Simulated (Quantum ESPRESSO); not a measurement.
# EuAl4: which magnetic order is lowest, part 2 of 2

Aim: find out which collinear order of EuAl4 costs least.

Quantum ESPRESSO 7.5; PBE with U = 6 eV on Eu f (atomic projectors); plane waves with SSSP 1.3 efficiency PBE potentials, no spin-orbit coupling.

So far, absolute magnetization (μB): step 2 (run 1 (ferro +)) 7.27.

### Step 3. Run 2 (antiferro q=(0,1/2,0) +−)

The cell is doubled to 10 atoms to hold this order. The wavevector q is in fractions of the reciprocal vectors of the crystal's primitive cell, as the cells of these inputs are built from it; moments change sign between cells as cos(2π q·R).

Input file pw.in:

```
&CONTROL
  calculation = 'scf'
  prefix = 'pwscf'
  outdir = './tmp'
  pseudo_dir = './pseudo'
  disk_io = 'nowf'
/
&SYSTEM
  ibrav = 0
  celldm(1) = 8
  nat = 10
  ntyp = 3
  ecutwfc = 50
  ecutrho = 400
  nbnd = 41
  occupations = 'smearing'
  smearing = 'fd'
  degauss = 0.00367493
  nspin = 2
  starting_magnetization(1) = 0.4118
  starting_magnetization(2) = -0.4118
  starting_magnetization(3) = 0
/
&ELECTRONS
  conv_thr = 2d-08
  electron_maxstep = 150
  mixing_beta = 0.3
/
ATOMIC_SPECIES
Eu1   151.9640 Eu.paw.z_17.atompaw.wentzcovitch.v1.2.upf
Eu2   151.9640 Eu.paw.z_17.atompaw.wentzcovitch.v1.2.upf
Al     26.9815 Al.pbe-n-kjpaw_psl.1.0.0.UPF
CELL_PARAMETERS alat
  -0.5121006737754    0.5121006737754    1.3218541550691
   1.0242013475507   -1.0242013475507    2.6437083101382
   0.5121006737754    0.5121006737754   -1.3218541550691
ATOMIC_POSITIONS crystal
Eu1     0.0000000000    0.0000000000    0.0000000000
Eu2     0.0000000000    0.5000000000    0.0000000000
Al      0.7500000000    0.1250000000    0.5000000000
Al      0.7500000000    0.6250000000    0.5000000000
Al      0.2500000000    0.3750000000    0.5000000000
Al      0.2500000000    0.8750000000    0.5000000000
Al      0.6142181400    0.3071090700    0.0000000000
Al      0.6142181400    0.8071090700    0.0000000000
Al      0.3857818600    0.1928909300    0.0000000000
Al      0.3857818600    0.6928909300    0.0000000000
K_POINTS automatic
10 5 10 0 0 0
HUBBARD {atomic}
U Eu1-4f 6.0000
U Eu2-4f 6.0000
```

The run is started by

```bash
$ OMP_NUM_THREADS=1 mpirun -n 8 pw.x -nk 8 -in pw.in > pw.out
```

The log of the run:

```text
[banner, memory and clock lines left out]
Program PWSCF v.7.5 starts

     file Eu.paw.z_17.atompaw.wentzcovitch.v1.2.upf: wavefunction(s)  6S 0P 5D 0D 4F 0F renormalized
     file Eu.paw.z_17.atompaw.wentzcovitch.v1.2.upf: wavefunction(s)  6S 0P 5D 0D 4F 0F renormalized
     file Al.pbe-n-kjpaw_psl.1.0.0.UPF: wavefunction(s)  3S 3P renormalized
     Message from routine setup:
     using ibrav=0 with symmetry is DISCOURAGED, use correct ibrav instead

     bravais-lattice index     =            0
     lattice parameter (alat)  =       8.0000  a.u.
     unit-cell volume          =    1419.8883 (a.u.)^3
     number of atoms/cell      =           10
     number of atomic types    =            3
     number of electrons       =        58.00
     number of Kohn-Sham states=           41
     kinetic-energy cutoff     =      50.0000  Ry
     charge density cutoff     =     400.0000  Ry
     scf convergence threshold =      2.0E-08
     mixing beta               =       0.3000
     number of iterations used =            8  plain     mixing
     Exchange-correlation= SLA  PW   PBX  PBC
                           (   1   4   3   4   0   0   0)
     Hubbard projectors: atomic
     Hubbard parameters of DFT+U (Dudarev formulation) in eV:
     U(Eu1-4f) =  6.0000
     U(Eu2-4f) =  6.0000

     Internal variables: lda_plus_u =T, lda_plus_u_kind = 0

     Internal variables: orbital_resolved =F, hub_pot_fix =F, apply_U = F

     celldm(1)=   8.000000  celldm(2)=   0.000000  celldm(3)=   0.000000
     celldm(4)=   0.000000  celldm(5)=   0.000000  celldm(6)=   0.000000

     crystal axes: (cart. coord. in units of alat)
               a(1) = (  -0.512101   0.512101   1.321854 )
               a(2) = (   1.024201  -1.024201   2.643708 )
               a(3) = (   0.512101   0.512101  -1.321854 )

     reciprocal axes: (cart. coord. in units 2 pi/alat)
               b(1) = ( -0.000000  0.976371  0.378257 )
               b(2) = (  0.488185  0.000000  0.189128 )
               b(3) = (  0.976371  0.976371  0.000000 )

     PseudoPot. # 1 for Eu read from file:
     Eu.paw.z_17.atompaw.wentzcovitch.v1.2.upf
     Pseudo is Projector augmented-wave + core cor, Zval = 17.0

     PseudoPot. # 2 for Eu read from file:
     Eu.paw.z_17.atompaw.wentzcovitch.v1.2.upf
     Pseudo is Projector augmented-wave + core cor, Zval = 17.0

     PseudoPot. # 3 for Al read from file:
     Al.pbe-n-kjpaw_psl.1.0.0.UPF
     Pseudo is Projector augmented-wave + core cor, Zval =  3.0

     atomic species   valence    mass     pseudopotential
     Eu1              17.00   151.96400     Eu( 1.00)
     Eu2              17.00   151.96400     Eu( 1.00)
     Al                3.00    26.98150     Al( 1.00)

     Starting magnetic structure
     atomic species   magnetization
     Eu1             0.412
     Eu2            -0.412
     Al              0.000

      4 Sym. Ops., with inversion, found

   Cartesian axes

     site n.     atom                  positions (alat units)
         1        Eu1    tau(   1) = (   0.0000000   0.0000000   0.0000000  )
         2        Eu2    tau(   2) = (   0.5121007  -0.5121007   1.3218542  )
         3        Al     tau(   3) = (  -0.0000000   0.5121007   0.6609271  )
         4        Al     tau(   4) = (   0.5121007   0.0000000   1.9827812  )
         5        Al     tau(   5) = (   0.5121007   0.0000000   0.6609271  )
         6        Al     tau(   6) = (   1.0242013  -0.5121007   1.9827812  )
         7        Al     tau(   7) = (  -0.0000000   0.0000000   1.6238136  )
         8        Al     tau(   8) = (   0.5121007  -0.5121007   2.9456678  )
         9        Al     tau(   9) = (  -0.0000000   0.0000000   1.0198947  )
        10        Al     tau(  10) = (   0.5121007  -0.5121007   2.3417489  )

     number of k points=   141  Fermi-Dirac smearing, width (Ry)=  0.0037

     Number of k-points >= 100: set verbosity='high' to print them.

     Dense  grid:   191857 G-vectors     FFT dimensions: (  80, 160,  80)

     Smooth grid:    67781 G-vectors     FFT dimensions: (  60, 120,  60)

     Generating pointlists ...
     new r_m :   0.3237 (alat units)  2.5893 (a.u.) for type    1
     new r_m :   0.3237 (alat units)  2.5893 (a.u.) for type    2
     new r_m :   0.2491 (alat units)  1.9929 (a.u.) for type    3

     Initial potential from superposition of free atoms

     starting charge      57.9722, renormalised to      58.0000

     STARTING HUBBARD OCCUPATIONS:

     =================== HUBBARD OCCUPATIONS ===================
     ------------------------ ATOM    1 ------------------------
     Tr[ns(  1)] (up, down, total) =   6.00000  0.00000  6.00000
     Atomic magnetic moment for atom   1 =   6.00000
     [... lines left out ...]
     ------------------------ ATOM    2 ------------------------
     Tr[ns(  2)] (up, down, total) =   0.00000  6.00000  6.00000
     Atomic magnetic moment for atom   2 =  -6.00000
     [... lines left out ...]
     Number of occupied Hubbard levels =   12.0000

     Atomic wfc used for Hubbard projectors are NOT orthogonalized

     Starting wfcs are   96 randomized atomic wfcs
     Checking if some PAW data can be deallocated...

     Self-consistent Calculation

     iteration #  1     ecut=    50.00 Ry     beta= 0.30
     Davidson diagonalization with overlap
     ethr =  1.00E-02,  avg # of iterations =  2.1

     =================== HUBBARD OCCUPATIONS ===================
     ------------------------ ATOM    1 ------------------------
     Tr[ns(  1)] (up, down, total) =   6.99976  0.01614  7.01589
     Atomic magnetic moment for atom   1 =   6.98362
     [... lines left out ...]
     ------------------------ ATOM    2 ------------------------
     Tr[ns(  2)] (up, down, total) =   0.01545  6.99881  7.01426
     Atomic magnetic moment for atom   2 =  -6.98336
     [... lines left out ...]
     Number of occupied Hubbard levels =   14.0302

     total energy              =   -1600.81234113 Ry
     estimated scf accuracy    <       1.12847065 Ry

     total magnetization       =     0.01 Bohr mag/cell
     absolute magnetization    =    15.20 Bohr mag/cell

     iteration #  2     ecut=    50.00 Ry     beta= 0.30
     Davidson diagonalization with overlap
     ethr =  1.95E-03,  avg # of iterations =  9.2

     total energy              =   -1601.13381257 Ry
     estimated scf accuracy    <       0.22519405 Ry

     total magnetization       =    -0.00 Bohr mag/cell
     absolute magnetization    =    14.65 Bohr mag/cell

     [... further iterations left out ...]

     iteration # 13     ecut=    50.00 Ry     beta= 0.30
     Davidson diagonalization with overlap
     ethr =  5.51E-11,  avg # of iterations =  8.4

     total energy              =   -1601.24064653 Ry
     estimated scf accuracy    <       0.00000006 Ry

     total magnetization       =    -0.00 Bohr mag/cell
     absolute magnetization    =    14.39 Bohr mag/cell

     iteration # 14     ecut=    50.00 Ry     beta= 0.30
     Davidson diagonalization with overlap
     ethr =  5.51E-11,  avg # of iterations =  3.8

     Magnetic moment per site  (integrated on atomic sphere of radius R)
     atom   1 (R=0.324)  charge= 15.2283  magn=  6.9116
     atom   2 (R=0.324)  charge= 15.2283  magn= -6.9116
     atom   3 (R=0.249)  charge=  1.2067  magn= -0.0030
     atom   4 (R=0.249)  charge=  1.2067  magn=  0.0030
     atom   5 (R=0.249)  charge=  1.2067  magn=  0.0030
     atom   6 (R=0.249)  charge=  1.2067  magn= -0.0030
     atom   7 (R=0.249)  charge=  1.2788  magn= -0.0006
     atom   8 (R=0.249)  charge=  1.2788  magn=  0.0006
     atom   9 (R=0.249)  charge=  1.2788  magn=  0.0006
     atom  10 (R=0.249)  charge=  1.2788  magn= -0.0006

     End of self-consistent calculation

     =================== HUBBARD OCCUPATIONS ===================
     ------------------------ ATOM    1 ------------------------
     Tr[ns(  1)] (up, down, total) =   6.90331  0.00958  6.91289
     Atomic magnetic moment for atom   1 =   6.89373
     [... lines left out ...]
     ------------------------ ATOM    2 ------------------------
     Tr[ns(  2)] (up, down, total) =   0.00958  6.90331  6.91289
     Atomic magnetic moment for atom   2 =  -6.89373
     [... lines left out ...]
     Number of occupied Hubbard levels =   13.8258

     Number of k-points >= 100: set verbosity='high' to print the bands.

     the Fermi energy is     8.5492 ev

!    total energy              =   -1601.24064655 Ry
     total all-electron energy =     -5170.382899 Ry
     estimated scf accuracy    <          8.0E-10 Ry
     smearing contrib. (-TS)   =      -0.00201901 Ry
     internal energy E=F+TS    =   -1601.23862754 Ry

     The total energy is F=E-TS. E is the sum of the following terms:
     one-electron contribution =    -223.00714156 Ry
     hartree contribution      =     147.46251056 Ry
     xc contribution           =     -63.41613665 Ry
     ewald contribution        =    -271.29960662 Ry
     Hubbard energy            =       0.04624045 Ry
     one-center paw contrib.   =   -1191.02449373 Ry

     total magnetization       =     0.00 Bohr mag/cell
     absolute magnetization    =    14.39 Bohr mag/cell

     convergence has been achieved in  14 iterations
```

It took 18 min on 8 MPI ranks of Arm Neoverse V2, shared host; peak memory 5.7 GiB; 2.4 h of CPU time.

Spin moment in the atom's sphere by atom:

```
atom  spin moment in the atom's sphere (μB)
 Eu1                                   6.91
 Eu2                                  -6.91
 Al3                                   0.00
 Al4                                   0.00
 Al5                                   0.00
 Al6                                   0.00
 Al7                                   0.00
 Al8                                   0.00
 Al9                                   0.00
Al10                                   0.00
```

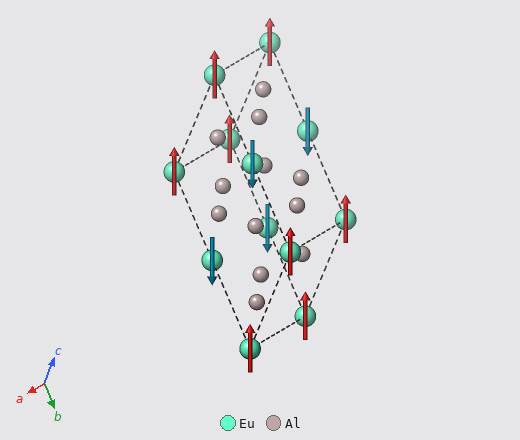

Spin moment in the atom's sphere as arrows, the longest 6.91 μB. Up and down stand for the sign. Arrows give size and sign along the axis of quantisation, drawn up and down the page. The two directions have two colours. Some periodic images of atoms are drawn too.

Numbers from this step:

- smearing term TS: 0.02747 eV
- magnetization: 0 μB
- absolute magnetization: 14.39 μB
- final state: antiferromagnetic

### Step 4. Run 3, typed as no spin polarisation

Input file pw.in:

```
&CONTROL
  calculation = 'scf'
  prefix = 'pwscf'
  outdir = './tmp'
  pseudo_dir = './pseudo'
  disk_io = 'nowf'
/
&SYSTEM
  ibrav = 0
  celldm(1) = 8
  nat = 5
  ntyp = 2
  ecutwfc = 50
  ecutrho = 400
  nbnd = 23
  occupations = 'smearing'
  smearing = 'fd'
  degauss = 0.00367493
/
&ELECTRONS
  conv_thr = 1d-08
  electron_maxstep = 150
  mixing_beta = 0.3
/
ATOMIC_SPECIES
Eu    151.9640 Eu.paw.z_17.atompaw.wentzcovitch.v1.2.upf
Al     26.9815 Al.pbe-n-kjpaw_psl.1.0.0.UPF
CELL_PARAMETERS alat
  -0.5121006737754    0.5121006737754    1.3218541550691
   0.5121006737754   -0.5121006737754    1.3218541550691
   0.5121006737754    0.5121006737754   -1.3218541550691
ATOMIC_POSITIONS crystal
Eu      0.0000000000    0.0000000000    0.0000000000
Al      0.7500000000    0.2500000000    0.5000000000
Al      0.2500000000    0.7500000000    0.5000000000
Al      0.6142181400    0.6142181400    0.0000000000
Al      0.3857818600    0.3857818600    0.0000000000
K_POINTS automatic
10 10 10 0 0 0
HUBBARD {atomic}
U Eu-4f 6.0000
```

The log of the run:

```text
     [... lines left out ...]
Program PWSCF v.7.5 starts
     [... lines left out ...]
     number of atoms/cell      =            5
     [... lines left out ...]
     number of electrons       =        29.00
     number of Kohn-Sham states=           23
     kinetic-energy cutoff     =      50.0000  Ry
     charge density cutoff     =     400.0000  Ry
     scf convergence threshold =      1.0E-08
     [... lines left out ...]
     16 Sym. Ops., with inversion, found
     [... lines left out ...]
     number of k points=   102  Fermi-Dirac smearing, width (Ry)=  0.0037
     [... lines left out ...]
     iteration # 34     ecut=    50.00 Ry     beta= 0.30
     [... lines left out ...]
     Tr[ns(  1)] =   6.60417
     [... lines left out ...]
     the Fermi energy is     8.5791 ev
!    total energy              =    -799.56070674 Ry
     [... lines left out ...]
     estimated scf accuracy    <          2.4E-09 Ry
     smearing contrib. (-TS)   =      -0.02041745 Ry
     [... lines left out ...]
     convergence has been achieved in  34 iterations
```

It took 2.6 min on 8 MPI ranks; peak memory 2.1 GiB.

Numbers from this step:

| Item | Value |
| --- | --- |
| smearing term TS | 0.2778 eV |
| final state | non-magnetic (no spin polarisation) |

### Step 5. Energies of the orders

An order is kept where moments of 0.15 μB or more survive with the typed signs; meshes match where a doubled cell samples the same k points as the first cell.

Orders:

```
                   start        final state  typed order kept  energy over the lowest (meV a seeded atom)  largest site moment (μB)  net moment (μB a cell of the first run)  mesh matched  CPU time (s)
                 ferro +      ferromagnetic               yes                                           0                     6.915                                    7.047           yes          1446
antiferro q=(0,1/2,0) +-  antiferromagnetic               yes                                       4.813                     6.912                                        0           yes          8604
    no spin polarisation       non-magnetic                 -                                       14422                         0                                        0           yes          1237
```

### Step 6. Occupations of the corrected shells in the lowest state

Occupations of the Hubbard shells:

```
block  type  shell  spin  electrons                         occupation numbers
    1    Eu     4f    up      6.902  0.979 0.986 0.986 0.987 0.987 0.988 0.990
    1    Eu     4f  down     0.0097  0.001 0.001 0.001 0.002 0.002 0.002 0.002
```

### Step 7. Results

```
lowest state found                       : ferromagnetic (from ferro +)
largest site moment                      : 6.92 μB
next state with moments                  : antiferromagnetic, 4.81 meV a seeded atom higher
state without moments (under the same U) : 14422 meV a seeded atom higher
```

**Reading.** Under a U the spinless run pays the Hubbard penalty of a partly filled shell, so its energy overstates what forming the moments gains. Only these 3 starts were compared; other wavevectors, canted and longer-period orders were not. The 4f shell is half filled, so the spin-only picture is fair. In another run degenerate orbitals of a corrected shell are partly filled, so under the U its energy may be too high.

[Logs and program files are shortened in this print: banners, set-up blocks, solver, clock and traceback lines can be left out without a mark of their own.]

[Logs are printed without paths, hosts, clocks, repeated set-up lines and the standing remarks that a program may print on its own settings, such as how far it seeks lower states.]

[Hosts, paths, dates, database ids (printed as entryN), source tags and the programs' standing remarks are cut or masked in the printed files.]

[Where a cell is said to come from a database of computed structures, the database is the Materials Project.]
